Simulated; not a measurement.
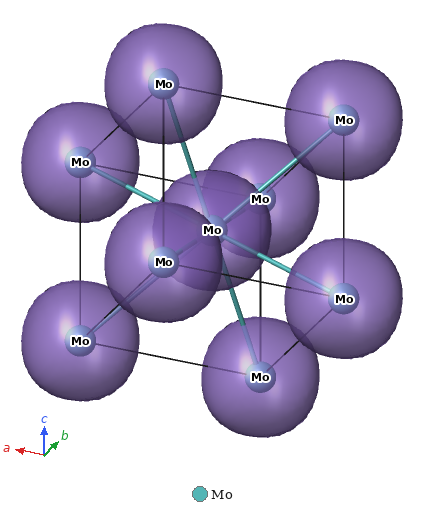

The picture shows: Mo. Isosurface of the valence charge density (pseudo) at 0.8 e/Å³ (purple), seen at an oblique angle. Sticks mark near contacts.

Space group Im-3m; a structure from a database of computed crystals, not necessarily the ambient phase; computed pressure about −11 GPa in this cell.

The calculation used an electronic-structure code, the program Kohn-Sham DFT of a periodic cell, PBE0, spin-orbit coupling, built-in PAW.

The density is the valence pseudo-density of a PAW calculation; it isn't the true density close to the nuclei.

```xyz
2
Lattice="3.1676 0.0000 0.0000 0.0000 3.1676 0.0000 0.0000 0.0000 3.1676" Properties=species:S:1:pos:R:3 pbc="T T T"
Mo    0.0000    0.0000    0.0000
Mo    1.5838    1.5838    1.5838
```

**Which contacts does the surface bridge?**

At this value the density breaks into separate islands; it holds about 70 % of the electrons treated as valence (semicore included). It bridges none of the near contacts. It is pinched off along the shortest Mo–Mo (2.74 Å) contacts. On the grid the lowest density along these lines, outside the cores, is 0.38 e/Å³ (Mo–Mo, 2.74 Å).

**Does the calculation give a band gap?**

It is gapless in this calculation (a metal or semimetal).

Timing: the PBE0 single point with spin-orbit coupling behind this took 32 s on 2 threads of Intel Xeon at 2.7 GHz, with a peak memory of 0.58 GiB. Command: `dft run input.yaml --threads 2 --pin off --max-ram 5632MiB --backend cpu --events-out ev --progress --plain --runs-dir out`. The host was shared, so the time is rough. The program was a development build.
